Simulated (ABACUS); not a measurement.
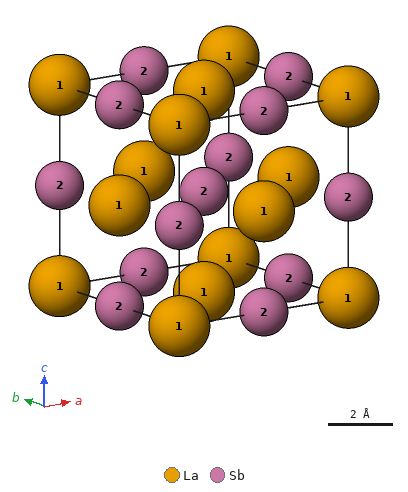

*The structure as given in the input (spheres-only view of the cell 4 times as large as that of the calculation, set on its symmetry axes, seen at an oblique angle; atoms are numbered from 1 in the order of the input). An atom can appear more than once, as a periodic image.*

Band-structure run of LaSb (part 1 of 2)

- system: LaSb (2 atoms in the cell)
- method: Kohn-Sham DFT of a periodic cell, LDA, GBRV ultrasoft 1.5 LDA, no spin polarisation (ABACUS 3.10.1)

The structure derives from an entry of the Crystallography Open Database. It belongs to a series of runs on one base structure; here: bands on the converged density.

### Input
```
INPUT_PARAMETERS
suffix              LaSb
calculation         nscf
basis_type          pw
pseudo_dir          ./
symmetry            -1
dft_functional      pz
ecutwfc             40.0
pseudo_rcut         10
nspin               1
nbands              23
ks_solver           dav
smearing_method     fd
smearing_sigma      0.00367493
scf_thr             1e-08
scf_nmax            100
mixing_type         broyden
mixing_beta         0.7
ecutrho             320.0
init_chg            file
pw_diag_thr         1e-07
out_band            1
kpar                4
```

### File STRU
```
ATOMIC_SPECIES
La 138.9055 la_lda_v1.uspp.F.UPF
Sb 121.7600 sb_lda_v1.4.uspp.F.UPF

LATTICE_CONSTANT
1.8897261246

LATTICE_VECTORS
0.0000000000 3.2450000000 3.2450000000
3.2450000000 0.0000000000 3.2450000000
3.2450000000 3.2450000000 0.0000000000

ATOMIC_POSITIONS
Direct

La
0.0
1
0.0000000000 0.0000000000 0.0000000000 1 1 1

Sb
0.0
1
0.5000000000 0.5000000000 0.5000000000 1 1 1
```

### File KPT
```
K_POINTS
12
Line
0.00000000 0.00000000 0.00000000 10 // G
0.50000000 0.00000000 0.50000000 10 // X
0.50000000 0.25000000 0.75000000 10 // W
0.37500000 0.37500000 0.75000000 10 // K
0.00000000 0.00000000 0.00000000 10 // G
0.50000000 0.50000000 0.50000000 10 // L
0.62500000 0.25000000 0.62500000 10 // U
0.50000000 0.25000000 0.75000000 10 // W
0.50000000 0.50000000 0.50000000 10 // L
0.37500000 0.37500000 0.75000000 1 // K
0.62500000 0.25000000 0.62500000 10 // U
0.50000000 0.00000000 0.50000000 1 // X
```

Machine: 4 threads of AMD EPYC (Zen 3), 32 GiB of memory available, shared host.

Run as:
```bash
OMP_NUM_THREADS=1 mpirun -np 4 abacus > log
```

### The program's output
```
ABACUS v3.10.1

               Atomic-orbital Based Ab-initio Computation at UStc

 ------------------------------------------------------------------------------------

 READING GENERAL INFORMATION
                           global_out_dir = OUT.LaSb/
                           global_in_card = INPUT
                               pseudo_dir = ./
                              orbital_dir =
                                    DSIZE = 4
                                    GSIZE = 1

 READING UNITCELL INFORMATION
                                    ntype = 2
                  lattice constant (Bohr) = 1.88973
              lattice constant (Angstrom) = 1

 READING ATOM TYPE 1
                               atom label = La
                      L=0, number of zeta = 1
                      L=1, number of zeta = 1
                      L=2, number of zeta = 1
             number of atom for this type = 1

 READING ATOM TYPE 2
                               atom label = Sb
                      L=0, number of zeta = 1
                      L=1, number of zeta = 1
                      L=2, number of zeta = 1
             number of atom for this type = 1

                        TOTAL ATOM NUMBER = 2
DIRECT COORDINATES
    atom                   x                   y                   z     mag                  vx                  vy                  vz
taud_La1            0.0000000000        0.0000000000        0.0000000000  0.0000        0.0000000000        0.0000000000        0.0000000000
taud_Sb1            0.5000000000        0.5000000000        0.5000000000  0.0000        0.0000000000        0.0000000000        0.0000000000

                          Volume (Bohr^3) = 461.18
                             Volume (A^3) = 68.3398

 Lattice vectors: (Cartesian coordinate: in unit of a_0)
                   +0              +3.245              +3.245
               +3.245                  +0              +3.245
               +3.245              +3.245                  +0
 Reciprocal vectors: (Cartesian coordinate: in unit of 2 pi/a_0)
            -0.154083           +0.154083           +0.154083
            +0.154083           -0.154083           +0.154083
            +0.154083           +0.154083           -0.154083
 The esolver type has been set to : ksdft_pw

                PAO radial cut off (Bohr) = 10

 Read in pseudopotential file is la_lda_v1.uspp.F.UPF
                     pseudopotential type = US
          exchange-correlation functional = PZ
                 nonlocal core correction = 1
                        valence electrons = 11
                                     lmax = 3
                           number of zeta = 6
                     number of projectors = 8
                           L of projector = 0
                           L of projector = 0
                           L of projector = 1
                           L of projector = 1
                           L of projector = 2
                           L of projector = 2
                           L of projector = 3
                           L of projector = 3
                PAO radial cut off (Bohr) = 10

 Read in pseudopotential file is sb_lda_v1.4.uspp.F.UPF
                     pseudopotential type = US
          exchange-correlation functional = PZ
                 nonlocal core correction = 1
                        valence electrons = 15
                                     lmax = 2
                           number of zeta = 3
                     number of projectors = 6
                           L of projector = 0
                           L of projector = 0
                           L of projector = 1
                           L of projector = 1
                           L of projector = 2
                           L of projector = 2
     initial pseudo atomic orbital number = 29

 SETUP THE ELECTRONS NUMBER
            electron number of element La = 11
      total electron number of element La = 11
            electron number of element Sb = 15
      total electron number of element Sb = 15
            AUTOSET number of electrons:  = 26
                           occupied bands = 13
                                   NBANDS = 23
                                   NLOCAL = 18

%%%%%%%%%%%%%%%%%%%%%%%%%%%%%%%%%%%%%%%%%%%%%%%%%%%%%%%%%%%%%%%%%%%%%%%%%%%%%%%%%%%%%%%%%%%%%%%%%%%%%%%%%%
 Warning: the number of valence electrons in pseudopotential > 3 for La: [Xe] 5d1 6s2
 Warning: the number of valence electrons in pseudopotential > 5 for Sb: [Kr] 4d10 5s2 5p3
 Pseudopotentials with additional electrons can yield (more) accurate outcomes, but may be less efficient.
 If you're confident that your chosen pseudopotential is appropriate, you can safely ignore this warning.
%%%%%%%%%%%%%%%%%%%%%%%%%%%%%%%%%%%%%%%%%%%%%%%%%%%%%%%%%%%%%%%%%%%%%%%%%%%%%%%%%%%%%%%%%%%%%%%%%%%%%%%%%%

 SETUP THE PLANE WAVE BASIS
 energy cutoff for charge/potential (unit:Ry) = 160
            fft grid for charge/potential = [ 36, 36, 36 ]
                        fft grid division = [ 1, 1, 1 ]
        big fft grid for charge/potential = [ 50, 50, 50 ]
                                     nbxx = 125000
                                     nrxx = 46656

 SETUP PLANE WAVES FOR CHARGE/POTENTIAL
                    number of plane waves = 15665
                         number of sticks = 835

 PARALLEL PW FOR CHARGE/POTENTIAL
     PROC   COLUMNS(POT)             PW
        1            835          15665
 --------------- sum -------------------
        1            835          15665
                            number of |g| = 205
                                  max |g| = 14.4349
                                  min |g| = 0

 energy cutoff for dense charge/potential (unit:Ry) = 320
      fft grid for dense charge/potential = [ 50, 50, 50 ]
                                     nrxx = 125000

 SETUP PLANE WAVES FOR dense CHARGE/POTENTIAL
                    number of plane waves = 44543
                         number of sticks = 1663

 PARALLEL PW FOR dense CHARGE/POTENTIAL
     PROC   COLUMNS(POT)             PW
        1           1663          44543
 --------------- sum -------------------
        1           1663          44543
                            number of |g| = 409
                                  max |g| = 28.9411
                                  min |g| = 0

----------- Double Check Mixing Parameters Begin ------------
mixing_type: broyden
mixing_beta: 0.7
mixing_gg0: 1
mixing_gg0_min: 0.1
mixing_ndim: 8
----------- Double Check Mixing Parameters End ------------

 SETUP K-POINTS
                                    nspin = 1
                                   nkstot = 102
K-POINTS DIRECT COORDINATES
 KPOINTS    DIRECT_X    DIRECT_Y    DIRECT_Z  WEIGHT
       1  0.00000000  0.00000000  0.00000000  1.0000
       2  0.05000000  0.00000000  0.05000000  1.0000
       3  0.10000000  0.00000000  0.10000000  1.0000
       4  0.15000000  0.00000000  0.15000000  1.0000
       5  0.20000000  0.00000000  0.20000000  1.0000
       6  0.25000000  0.00000000  0.25000000  1.0000
       7  0.30000000  0.00000000  0.30000000  1.0000
       8  0.35000000  0.00000000  0.35000000  1.0000
       9  0.40000000  0.00000000  0.40000000  1.0000
      10  0.45000000  0.00000000  0.45000000  1.0000
      11  0.50000000  0.00000000  0.50000000  1.0000
      12  0.50000000  0.02500000  0.52500000  1.0000
      13  0.50000000  0.05000000  0.55000000  1.0000
      14  0.50000000  0.07500000  0.57500000  1.0000
      15  0.50000000  0.10000000  0.60000000  1.0000
      16  0.50000000  0.12500000  0.62500000  1.0000
      17  0.50000000  0.15000000  0.65000000  1.0000
      18  0.50000000  0.17500000  0.67500000  1.0000
      19  0.50000000  0.20000000  0.70000000  1.0000
      20  0.50000000  0.22500000  0.72500000  1.0000
      21  0.50000000  0.25000000  0.75000000  1.0000
      22  0.48750000  0.26250000  0.75000000  1.0000
      23  0.47500000  0.27500000  0.75000000  1.0000
      24  0.46250000  0.28750000  0.75000000  1.0000
      25  0.45000000  0.30000000  0.75000000  1.0000
      26  0.43750000  0.31250000  0.75000000  1.0000
      27  0.42500000  0.32500000  0.75000000  1.0000
      28  0.41250000  0.33750000  0.75000000  1.0000
      29  0.40000000  0.35000000  0.75000000  1.0000
      30  0.38750000  0.36250000  0.75000000  1.0000
[... 72 further k points ...]

           k-point number in this process = 26
       minimum distributed K point number = 25

[... K-POINTS CARTESIAN COORDINATES: 26 rows ...]

[... K-POINTS DIRECT COORDINATES: 26 rows ...]

 SETUP PLANE WAVES FOR WAVE FUNCTIONS
     energy cutoff for wavefunc (unit:Ry) = 40
              fft grid for wave functions = [ 36, 36, 36 ]
                    number of plane waves = 2637
                         number of sticks = 253

 PARALLEL PW FOR WAVE FUNCTIONS
     PROC   COLUMNS(POT)             PW
        1            253           2637
 --------------- sum -------------------
        1            253           2637

 SETUP NONLOCAL PSEUDOPOTENTIALS IN PLANE WAVE BASIS
 La non-local projectors:
 projector 1 L=0
 projector 2 L=0
 projector 3 L=1
 projector 4 L=1
 projector 5 L=2
 projector 6 L=2
 projector 7 L=3
 projector 8 L=3
 Sb non-local projectors:
 projector 1 L=0
 projector 2 L=0
 projector 3 L=1
 projector 4 L=1
 projector 5 L=2
 projector 6 L=2
      TOTAL NUMBER OF NONLOCAL PROJECTORS = 50

 Init Non-Local PseudoPotential table :
 Init Non-Local-Pseudopotential done.

                                     npwx = 1996

 Make real space PAO into reciprocal space.
       max mesh points in Pseudopotential = 771
     dq(describe PAO in reciprocal space) = 0.01
                                    max q = 763

 number of pseudo atomic orbitals for La is 6
WARNING: norm of atomic wavefunction # 3 of atomic type La is 0.999715, renormalized
WARNING: norm of atomic wavefunction # 4 of atomic type La is 0.998333, renormalized
WARNING: norm of atomic wavefunction # 5 of atomic type La is 0.976641, renormalized
WARNING: norm of atomic wavefunction # 6 of atomic type La is 0.999999, renormalized
```
